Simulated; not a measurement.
# C₂H₆ with N₂: structure and interaction energy

Aim: relax the pair, then compute its interaction energy with counterpoise at many levels, up to CCSD(T).

Method: PBE0-D4 structure, single points in def2-TZVPPD; program: unnamed code, Gaussian basis.

Levels: PBE-D4, revPBE-D4, BLYP-D4, r2SCAN-D4, B97M-V, PBE0-D4, B3LYP-D4, HSE06-D4, wB97X-V, wB97M-V, B2PLYP, Hartree-Fock, MP2, CCSD, CCSD(T). The reference is CCSD(T) extrapolated to the basis limit.

Correlated methods freeze the cores. B3LYP uses VWN-RPA correlation. B2PLYP carries no dispersion term here.

164 further runs of the same task are left out: 164 set aside as unsound or not needed. Runs told in other sessions of the task aren't counted.

**1. The starting structure**

The pair, from a GFN2-xTB docking trial: 10 atoms, charge 0, spin multiplicity 1.

Atoms are counted from 1 here; the program's logs count them from 0.

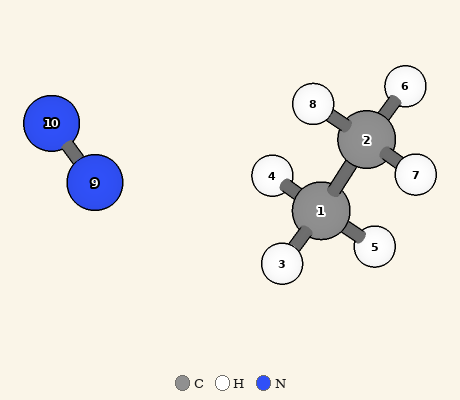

As it starts; carbon grey, hydrogen white, nitrogen blue; atoms are numbered from 1 in the order of the file.

Coordinates:

```xyz
10

C    -0.29330   -0.67300   -0.46850
C     0.24270    0.61870   -1.06720
H     0.50200   -1.22290    0.02890
H    -1.07190   -0.46260    0.26200
H    -0.71640   -1.30760   -1.24390
H    -0.55340    1.17250   -1.56000
H     1.01700    0.40740   -1.80150
H     0.67050    1.25160   -0.29270
N     0.39800   -0.21190    2.73730
N    -0.19510    0.42750    3.40560
```

Atoms 1 to 8 are fragment A (C₂H₆), the rest fragment B (N₂).

**2. A first relaxation in a small basis**

The input, pre/in.yaml:

```yaml
crystal:
  periodic: [false, false, false]
  atoms:
    - {symbol: C, position_ang: [-0.293300, -0.673000, -0.468500]}
    - {symbol: C, position_ang: [0.242700, 0.618700, -1.067200]}
    - {symbol: H, position_ang: [0.502000, -1.222900, 0.028900]}
    - {symbol: H, position_ang: [-1.071900, -0.462600, 0.262000]}
    - {symbol: H, position_ang: [-0.716400, -1.307600, -1.243900]}
    - {symbol: H, position_ang: [-0.553400, 1.172500, -1.560000]}
    - {symbol: H, position_ang: [1.017000, 0.407400, -1.801500]}
    - {symbol: H, position_ang: [0.670500, 1.251600, -0.292700]}
    - {symbol: N, position_ang: [0.398000, -0.211900, 2.737300]}
    - {symbol: N, position_ang: [-0.195100, 0.427500, 3.405600]}
basis:
  gaussian: {orbitals: def2-SVP}
hamiltonian: {xc: pbe, dispersion: d4}
relax: {f_tol: 0.03, max_steps: 250}
```

On the command line:

```bash
> dft run in.yaml --threads 4 --pin off --events-out ev --progress --plain --max-ram 9574MiB
```

The program printed (excerpt; [...] marks lines left out):

```text
Functional definition: PBE
  name "PBE"
  cite "Perdew, Burke & Ernzerhof, Phys. Rev. Lett. 77, 3865 (1996) doi:10.1103/PhysRevLett.77.3865"
  parent pbe
[...]
1008 factors; their error is unknown
[...]
mean field -5141.88787616 eV, -188.9608941523 hartree, gradient 3.1e-5 eV, S^2 0.000000; 0 other end points of the search recorded, 0 dependent functions left out
[...]
reference -5141.88790372 eV, -188.9608951649 hartree; 16, 16 occupied and 70, 70 virtual orbitals, 1008 factors
relax step   1: F+E_penalty+E_count = -5141.99201975 eV  Δ(F+E_penalty+E_count) = +0.000e0 eV  max|allowed force component| = 1.211e0 eV/Å  Δτ_max = 0.0000 Å  (27 SCF iters, accepted)
[...]
Atom 2 at     0.356209    -1.349008     0.056869 Å, force    -0.000590    -0.000626    -0.000375 eV/Å
Atom 3 at    -1.261421    -0.598500     0.143699 Å, force     0.001962     0.000167    -0.001836 eV/Å
Atom 4 at    -0.696246    -1.325781    -1.386964 Å, force     0.002201     0.004066     0.003228 eV/Å
Atom 5 at    -0.501702     1.230940    -1.482804 Å, force    -0.000926     0.001953    -0.000032 eV/Å
Atom 6 at     1.115416     0.477966    -1.575720 Å, force    -0.000527    -0.000026     0.001800 eV/Å
Atom 7 at     0.554584     1.202611    -0.043209 Å, force    -0.002147     0.000472    -0.002743 eV/Å
Atom 8 at     0.755428    -0.053323     2.789581 Å, force    -0.024826     0.015394     0.007191 eV/Å
Atom 9 at    -0.177578     0.535516     2.929032 Å, force     0.026025    -0.016598    -0.006898 eV/Å
Dipole moment:     0.001586    -0.002755     0.010613 e Å
```

It took 5.5 s on 4 threads of Intel Xeon Platinum 8488C, shared host.

Along the way: (the energy doesn't fall at every step)

```
step  energy from step 1 (eV)  largest force component (eV/Å)
   1                   0.0000                          1.2111
   2                   0.0013                          2.9230
   3                  -0.0680                          0.7034
   4                  -0.0772                          0.1192
   5                  -0.0787                          0.0238
   6                   0.0317                          4.4007
   7                  -0.0797                          0.6111
   8                  -0.0807                          0.6573
   9                  -0.0849                          0.0149
  10                  -0.0852                          0.0146
  11                  -0.0850                          0.3026
  12                  -0.0854                          0.0260
```

Close pairs (by a distance rule), those that changed most:

```
  bond  before (Å)  after (Å)  change (Å)
 C1–H3       1.087      1.110      +0.022
 C1–H5       1.088      1.110      +0.022
 C2–H7       1.088      1.110      +0.022
 C2–H6       1.088      1.109      +0.022
 C1–H4       1.088      1.110      +0.022
 C2–H8       1.088      1.109      +0.022
N9–N10       1.099      1.112      +0.013
 C1–C2       1.521      1.528      +0.007
```

**3. Relaxation at PBE0-D4**

The input, relax/in.yaml:

```yaml
crystal:
  periodic: [false, false, false]
  atoms:
    - {symbol: C, position_ang: [-0.372715, -0.731419, -0.507563]}
    - {symbol: C, position_ang: [0.228124, 0.610699, -0.922920]}
    - {symbol: H, position_ang: [0.356209, -1.349008, 0.056869]}
    - {symbol: H, position_ang: [-1.261421, -0.598500, 0.143699]}
    - {symbol: H, position_ang: [-0.696246, -1.325781, -1.386964]}
    - {symbol: H, position_ang: [-0.501702, 1.230940, -1.482804]}
    - {symbol: H, position_ang: [1.115416, 0.477966, -1.575720]}
    - {symbol: H, position_ang: [0.554584, 1.202611, -0.043209]}
    - {symbol: N, position_ang: [0.755428, -0.053323, 2.789581]}
    - {symbol: N, position_ang: [-0.177578, 0.535516, 2.929032]}
basis:
  gaussian: {orbitals: def2-TZVP}
hamiltonian: {xc: pbe0, dispersion: d4}
relax: {f_tol: 0.005, max_steps: 200}
```

On the command line:

```bash
> dft run in.yaml --threads 4 --pin off --events-out ev --progress --plain --max-ram 9574MiB
```

The program printed (excerpt; [...] marks lines left out):

```text
Functional definition: PBE0
  name "PBE0"
  cite "Adamo & Barone, J. Chem. Phys. 110, 6158 (1999) doi:10.1063/1.478522"
[... 2 set-up lines as earlier in the session ...]
[...]
934 factors; their error is unknown
[...]
mean field -5148.23163558 eV, -189.1940230107 hartree, gradient 3.6e-5 eV, S^2 0.000000; 0 other end points of the search recorded, 0 dependent functions left out
[...]
Atom 6 at     1.100602     0.478363    -1.571398 Å, force     0.000181     0.000020    -0.000136 eV/Å
Atom 7 at     0.490895     1.219728    -0.093818 Å, force    -0.000055     0.000210     0.000222 eV/Å
Atom 8 at     0.682310    -0.177651     3.015233 Å, force    -0.002149     0.001350     0.000131 eV/Å
Atom 9 at    -0.028510     0.641462     2.911943 Å, force     0.002371    -0.001274     0.000185 eV/Å
Dipole moment:    -0.001361    -0.001244    -0.003620 e Å
```

Wall time 35 s (4 threads of Intel Xeon Platinum 8488C, shared host).

Relaxation path: (not every step is listed) (the energy doesn't fall at every step)

```
step  energy from step 1 (eV)  largest force component (eV/Å)
   1                   0.0000                          2.7920
   2                  -0.0684                          0.1253
   3                  -0.0707                          0.0492
   4                  -0.0707                          0.0113
   5                  -0.0708                          0.0013
   6                   0.2378                          6.5016
   7                  -0.0460                          2.1785
   8                  -0.0691                          0.6011
   9                  -0.0708                          0.0472
  11                  -0.0438                          2.2297
  13                  -0.0684                          0.7068
  15                  -0.0708                          0.0813
  17                  -0.0708                          0.0026
  19                  -0.0709                          0.0190
  21                  -0.0709                          0.0414
  23                  -0.0709                          0.0485
  25                  -0.0710                          0.0409
  27                  -0.0710                          0.0642
  29                  -0.0710                          0.0007
  31                  -0.0709                          0.1802
  33                  -0.0711                          0.0337
  34                  -0.0711                          0.0200
  35                  -0.0710                          0.1508
  36                  -0.0711                          0.0138
  37                  -0.0711                          0.1319
  38                  -0.0711                          0.0024
```

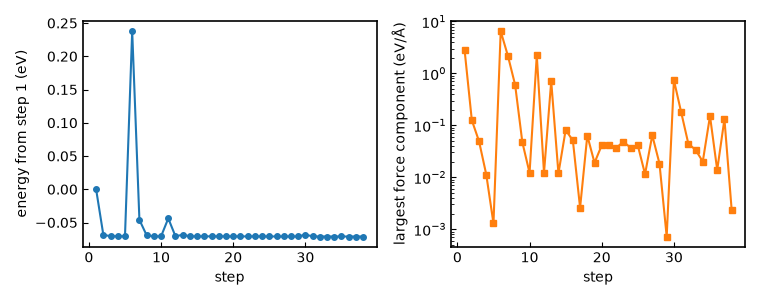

Energy and force, step by step.

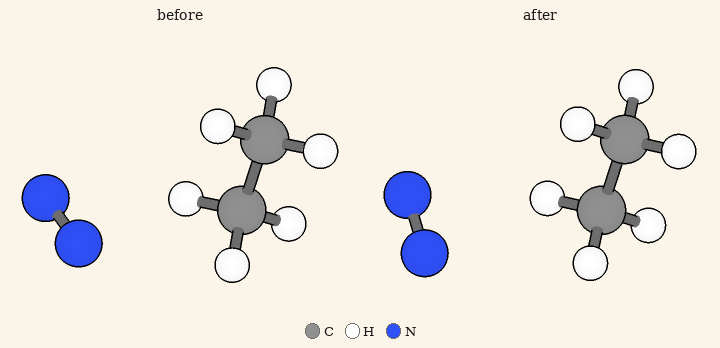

The geometry before (left) and after (right).

Close pairs (by a distance rule), those that changed most:

```
  bond  before (Å)  after (Å)  change (Å)
N9–N10       1.112      1.089      -0.023
 C1–H5       1.110      1.093      -0.017
 C1–H4       1.110      1.093      -0.017
 C1–H3       1.110      1.093      -0.017
 C2–H7       1.110      1.093      -0.017
 C2–H6       1.109      1.093      -0.017
 C2–H8       1.109      1.093      -0.017
 C1–C2       1.528      1.519      -0.009
```

The shortest distance between the fragments is H8–N10, 3.10 Å; measured against covalent radii the tightest is C1–N10, 3.72 Å.

Counterpoise needs three runs a level at this geometry: the pair (ab), and each fragment in the basis of the whole pair, with ghost atoms in place of the other (a, b).

**4. PBE-D4/def2-TZVPPD**

The input, ab/in.yaml:

```yaml
crystal:
  periodic: [false, false, false]
  atoms:
    - {symbol: C, position_ang: [-0.370923, -0.726338, -0.525760]}
    - {symbol: C, position_ang: [0.207911, 0.610218, -0.955363]}
    - {symbol: H, position_ang: [0.350043, -1.305992, 0.055839]}
    - {symbol: H, position_ang: [-1.262239, -0.594920, 0.092598]}
    - {symbol: H, position_ang: [-0.657375, -1.331859, -1.388898]}
    - {symbol: H, position_ang: [-0.512614, 1.186690, -1.540375]}
    - {symbol: H, position_ang: [1.100602, 0.478363, -1.571398]}
    - {symbol: H, position_ang: [0.490895, 1.219728, -0.093818]}
    - {symbol: N, position_ang: [0.682310, -0.177651, 3.015233]}
    - {symbol: N, position_ang: [-0.028510, 0.641462, 2.911943]}
basis:
  gaussian: {orbitals: "def2-TZVPPD.json"}
hamiltonian: {xc: pbe, dispersion: d4}
```

The input, a/in.yaml:

```yaml
crystal:
  periodic: [false, false, false]
  atoms:
    - {symbol: C, position_ang: [-0.370923, -0.726338, -0.525760]}
    - {symbol: C, position_ang: [0.207911, 0.610218, -0.955363]}
    - {symbol: H, position_ang: [0.350043, -1.305992, 0.055839]}
    - {symbol: H, position_ang: [-1.262239, -0.594920, 0.092598]}
    - {symbol: H, position_ang: [-0.657375, -1.331859, -1.388898]}
    - {symbol: H, position_ang: [-0.512614, 1.186690, -1.540375]}
    - {symbol: H, position_ang: [1.100602, 0.478363, -1.571398]}
    - {symbol: H, position_ang: [0.490895, 1.219728, -0.093818]}
basis:
  gaussian:
    orbitals: "def2-TZVPPD.json"
    ghost_atoms:
      - {symbol: N, position_ang: [0.682310, -0.177651, 3.015233]}
      - {symbol: N, position_ang: [-0.028510, 0.641462, 2.911943]}
hamiltonian: {xc: pbe, dispersion: d4}
```

The input, b/in.yaml:

```yaml
crystal:
  periodic: [false, false, false]
  atoms:
    - {symbol: N, position_ang: [0.682310, -0.177651, 3.015233]}
    - {symbol: N, position_ang: [-0.028510, 0.641462, 2.911943]}
basis:
  gaussian:
    orbitals: "def2-TZVPPD.json"
    ghost_atoms:
      - {symbol: C, position_ang: [-0.370923, -0.726338, -0.525760]}
      - {symbol: C, position_ang: [0.207911, 0.610218, -0.955363]}
      - {symbol: H, position_ang: [0.350043, -1.305992, 0.055839]}
      - {symbol: H, position_ang: [-1.262239, -0.594920, 0.092598]}
      - {symbol: H, position_ang: [-0.657375, -1.331859, -1.388898]}
      - {symbol: H, position_ang: [-0.512614, 1.186690, -1.540375]}
      - {symbol: H, position_ang: [1.100602, 0.478363, -1.571398]}
      - {symbol: H, position_ang: [0.490895, 1.219728, -0.093818]}
hamiltonian: {xc: pbe, dispersion: d4}
```

The basis file named in the input lies beside it (Basis Set Exchange, JSON).

One command serves all of them, each in its own folder.

On the command line:

```bash
> dft run in.yaml --threads 4 --pin off --events-out ev --progress --plain --max-ram 9574MiB
```

Output in ab (excerpt; [...] marks lines left out):

```text
[... 4 set-up lines as earlier in the session ...]
[...]
1060 factors; their error is unknown
[...]
mean field -5147.99494479 eV, -189.1853247846 hartree, gradient 6.6e-5 eV, S^2 0.000000; 0 other end points of the search recorded, 0 dependent functions left out
reference -5147.99499070 eV, -189.1853264719 hartree; 16, 16 occupied and 234, 234 virtual orbitals, 1060 factors
Total energy: -5148.09989311 eV, -189.1891815642 hartree
```

Log of a (excerpt; [...] marks lines left out):

```text
[... 4 set-up lines as earlier in the session ...]
[...]
1056 factors; their error is unknown
[...]
mean field -2169.64040570 eV, -79.7328142743 hartree, gradient 3.2e-5 eV, S^2 0.000000; 0 other end points of the search recorded, 0 dependent functions left out
reference -2169.64044629 eV, -79.7328157659 hartree; 9, 9 occupied and 241, 241 virtual orbitals, 1056 factors
Total energy: -2169.71375865 eV, -79.7355099454 hartree
```

Output in b (excerpt; [...] marks lines left out):

```text
[... 4 set-up lines as earlier in the session ...]
[...]
982 factors; their error is unknown
[...]
mean field -2978.34826902 eV, -109.4522800896 hartree, gradient 8.5e-5 eV, S^2 0.000000; 0 other end points of the search recorded, 0 dependent functions left out
reference -2978.34829684 eV, -109.4522811120 hartree; 7, 7 occupied and 243, 243 virtual orbitals, 982 factors
Total energy: -2978.35818399 eV, -109.4526444581 hartree
```

Times: 1.1 s (ab), 1.1 s (a), 0.75 s (b) on 4 threads of Intel Xeon Platinum 8488C, shared host.

E(ab) − E(a) − E(b) = -28 meV.

**5. r2SCAN-D4/def2-TZVPPD**

The same edit goes into each in.yaml of step 4 (ab, a, b):

```diff
-hamiltonian: {xc: pbe, dispersion: d4}
+hamiltonian: {xc: r2scan, dispersion: d4}
```

Each run has its own folder and the same command.

On the command line:

```bash
> dft run in.yaml --threads 4 --pin off --events-out ev --progress --plain --max-ram 9574MiB
```

Log of ab (excerpt; [...] marks lines left out):

```text
Functional definition: r2SCAN
  name "r2SCAN"
  cite "Furness, Kaplan, Ning, Perdew & Sun, J. Phys. Chem. Lett. 11, 8208 (2020) doi:10.1021/acs.jpclett.0c02405"
  cite "Furness, Kaplan, Ning, Perdew & Sun, J. Phys. Chem. Lett. 11, 9248 (2020) doi:10.1021/acs.jpclett.0c03077"
  parent r2scan
[...]
1060 factors; their error is unknown
[...]
mean field -5151.47676272 eV, -189.3132792336 hartree, gradient 1.1e-5 eV, S^2 0.000000; 0 other end points of the search recorded, 0 dependent functions left out
reference -5151.47677467 eV, -189.3132796729 hartree; 16, 16 occupied and 234, 234 virtual orbitals, 1060 factors
Total energy: -5151.50701712 eV, -189.3143910625 hartree
```

Output in a (excerpt; [...] marks lines left out):

```text
[... 5 set-up lines as earlier in the session ...]
[...]
1056 factors; their error is unknown
[...]
mean field -2171.47622105 eV, -79.8002792443 hartree, gradient 2.2e-5 eV, S^2 0.000000; 0 other end points of the search recorded, 0 dependent functions left out
reference -2171.47623153 eV, -79.8002796291 hartree; 9, 9 occupied and 241, 241 virtual orbitals, 1056 factors
Total energy: -2171.49389204 eV, -79.8009286409 hartree
```

Output in b (excerpt; [...] marks lines left out):

```text
[... 5 set-up lines as earlier in the session ...]
[...]
982 factors; their error is unknown
[...]
mean field -2979.98797991 eV, -109.5125383531 hartree, gradient 3.7e-5 eV, S^2 0.000000; 0 other end points of the search recorded, 0 dependent functions left out
reference -2979.98798810 eV, -109.5125386543 hartree; 7, 7 occupied and 243, 243 virtual orbitals, 982 factors
Total energy: -2979.99020488 eV, -109.5126201196 hartree
```

Wall times: 1.5 s (ab), 1.4 s (a), 1.1 s (b) on 4 threads of Intel Xeon Platinum 8488C, shared host.

E(ab) − E(a) − E(b) = -23 meV.

**6. PBE0-D4/def2-TZVPPD**

Changes to ab/in.yaml since step 5:

```diff
@@ -15,2 +15,3 @@
   gaussian: {orbitals: "def2-TZVPPD.json"}
-hamiltonian: {xc: r2scan, dispersion: d4}
+hamiltonian: {xc: pbe0, dispersion: d4}
+output: {orbitals: {seedname: orbitals}}
```

Changes to a/in.yaml since step 5:

```diff
@@ -17,2 +17,2 @@
       - {symbol: N, position_ang: [-0.028510, 0.641462, 2.911943]}
-hamiltonian: {xc: r2scan, dispersion: d4}
+hamiltonian: {xc: pbe0, dispersion: d4}
```

Changes to b/in.yaml since step 5:

```diff
@@ -17,2 +17,2 @@
       - {symbol: H, position_ang: [0.490895, 1.219728, -0.093818]}
-hamiltonian: {xc: r2scan, dispersion: d4}
+hamiltonian: {xc: pbe0, dispersion: d4}
```

The same command starts each run, in its folder.

On the command line:

```bash
> dft run in.yaml --threads 4 --pin off --events-out ev --progress --plain --max-ram 9574MiB
```

ab printed (excerpt; [...] marks lines left out):

```text
[... 5 set-up lines as earlier in the session ...]
[...]
1060 factors; their error is unknown
[...]
mean field -5148.37009536 eV, -189.1991113138 hartree, gradient 7.3e-5 eV, S^2 0.000000; 0 other end points of the search recorded, 0 dependent functions left out
reference -5148.37012753 eV, -189.1991124962 hartree; 16, 16 occupied and 234, 234 virtual orbitals, 1060 factors
Total energy: -5148.45935316 eV, -189.2023914775 hartree
```

a printed (excerpt; [...] marks lines left out):

```text
[... 5 set-up lines as earlier in the session ...]
[...]
1056 factors; their error is unknown
[...]
mean field -2170.16634963 eV, -79.7521423572 hartree, gradient 5.8e-5 eV, S^2 0.000000; 0 other end points of the search recorded, 0 dependent functions left out
reference -2170.16637805 eV, -79.7521434018 hartree; 9, 9 occupied and 241, 241 virtual orbitals, 1056 factors
Total energy: -2170.22602044 eV, -79.7543352190 hartree
```

Output in b (excerpt; [...] marks lines left out):

```text
[... 5 set-up lines as earlier in the session ...]
[...]
982 factors; their error is unknown
[...]
mean field -2978.20062840 eV, -109.4468543967 hartree, gradient 2.2e-5 eV, S^2 0.000000; 0 other end points of the search recorded, 0 dependent functions left out
reference -2978.20064744 eV, -109.4468550965 hartree; 7, 7 occupied and 243, 243 virtual orbitals, 982 factors
Total energy: -2978.20863669 eV, -109.4471486962 hartree
```

Wall times: 1.2 s (ab), 1.1 s (a), 0.9 s (b) on 4 threads of Intel Xeon Platinum 8488C, shared host.

E(ab) − E(a) − E(b) = -25 meV.

Fields of ab:

The fields below are evaluated on a grid from the run's orbitals.

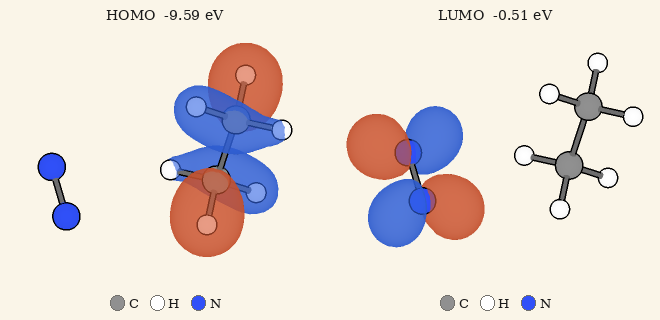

PBE0-D4/def2-TZVPPD orbitals near the gap, drawn at the value that encloses 70 % of each; the two colours are the two signs.

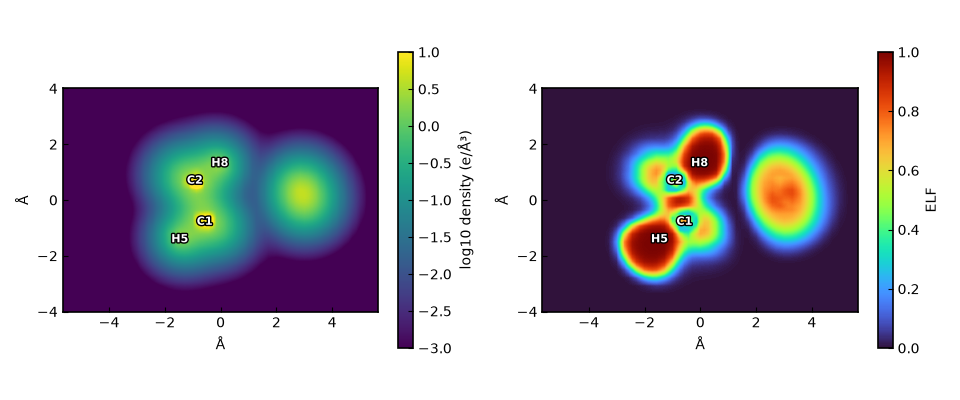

Density (left) and ELF (right) in a plane through or near 4 of the atoms.

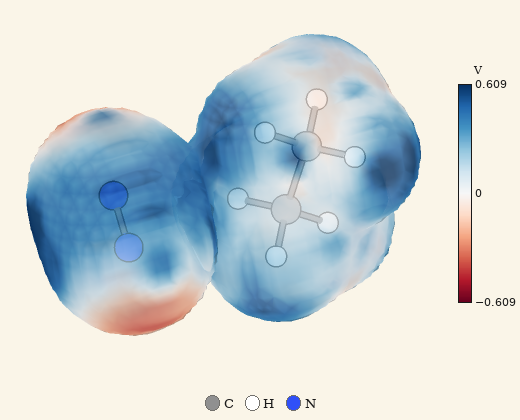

The potential that a unit positive charge feels on the 0.002 e/bohr³ surface, from -0.33 to 0.61 V.

**7. B3LYP-D4/def2-TZVPPD**

Changes to ab/in.yaml since step 6:

```diff
@@ -15,3 +15,2 @@
   gaussian: {orbitals: "def2-TZVPPD.json"}
-hamiltonian: {xc: pbe0, dispersion: d4}
-output: {orbitals: {seedname: orbitals}}
+hamiltonian: {xc: {name: B3LYP}, dispersion: d4}
```

Changes to a/in.yaml since step 6:

```diff
@@ -17,2 +17,2 @@
       - {symbol: N, position_ang: [-0.028510, 0.641462, 2.911943]}
-hamiltonian: {xc: pbe0, dispersion: d4}
+hamiltonian: {xc: {name: B3LYP}, dispersion: d4}
```

Changes to b/in.yaml since step 6:

```diff
@@ -17,2 +17,2 @@
       - {symbol: H, position_ang: [0.490895, 1.219728, -0.093818]}
-hamiltonian: {xc: pbe0, dispersion: d4}
+hamiltonian: {xc: {name: B3LYP}, dispersion: d4}
```

One command serves all of them, each in its own folder.

On the command line:

```bash
> dft run in.yaml --threads 4 --pin off --events-out ev --progress --plain --max-ram 9574MiB
```

ab printed (excerpt; [...] marks lines left out):

```text
Functional definition: B3LYP
  name "B3LYP"
  cite "Stephens, Devlin, Chabalowski & Frisch, J. Phys. Chem. 98, 11623 (1994) doi:10.1021/j100096a001"
  cite "Becke, Phys. Rev. A 38, 3098 (1988) doi:10.1103/PhysRevA.38.3098"
  cite "Lee, Yang & Parr, Phys. Rev. B 37, 785 (1988) doi:10.1103/PhysRevB.37.785"
  cite "Vosko, Wilk & Nusair, Can. J. Phys. 58, 1200 (1980) doi:10.1139/p80-159"
[...]
1060 factors; their error is unknown
[...]
mean field -5154.91195418 eV, -189.4395201911 hartree, gradient 5.3e-5 eV, S^2 0.000000; 0 other end points of the search recorded, 0 dependent functions left out
reference -5154.91223334 eV, -189.4395304502 hartree; 16, 16 occupied and 234, 234 virtual orbitals, 1060 factors
Total energy: -5155.07504059 eV, -189.4455135065 hartree
```

Log of a (excerpt; [...] marks lines left out):

```text
[... 6 set-up lines as earlier in the session ...]
[...]
1056 factors; their error is unknown
[...]
mean field -2173.27276143 eV, -79.8663008852 hartree, gradient 1.4e-5 eV, S^2 0.000000; 0 other end points of the search recorded, 0 dependent functions left out
reference -2173.27300417 eV, -79.8663098061 hartree; 9, 9 occupied and 241, 241 virtual orbitals, 1056 factors
Total energy: -2173.38987943 eV, -79.8706048923 hartree
```

Log of b (excerpt; [...] marks lines left out):

```text
[... 6 set-up lines as earlier in the session ...]
[...]
982 factors; their error is unknown
[...]
mean field -2981.65614721 eV, -109.5738423709 hartree, gradient 3.4e-5 eV, S^2 0.000000; 0 other end points of the search recorded, 0 dependent functions left out
reference -2981.65630159 eV, -109.5738480441 hartree; 7, 7 occupied and 243, 243 virtual orbitals, 982 factors
Total energy: -2981.67232813 eV, -109.5744370088 hartree
```

Wall times: 1.4 s (ab), 1.5 s (a), 1 s (b) on 4 threads of Intel Xeon Platinum 8488C, shared host.

E(ab) − E(a) − E(b) = -13 meV.

[end of part 1 of 4]
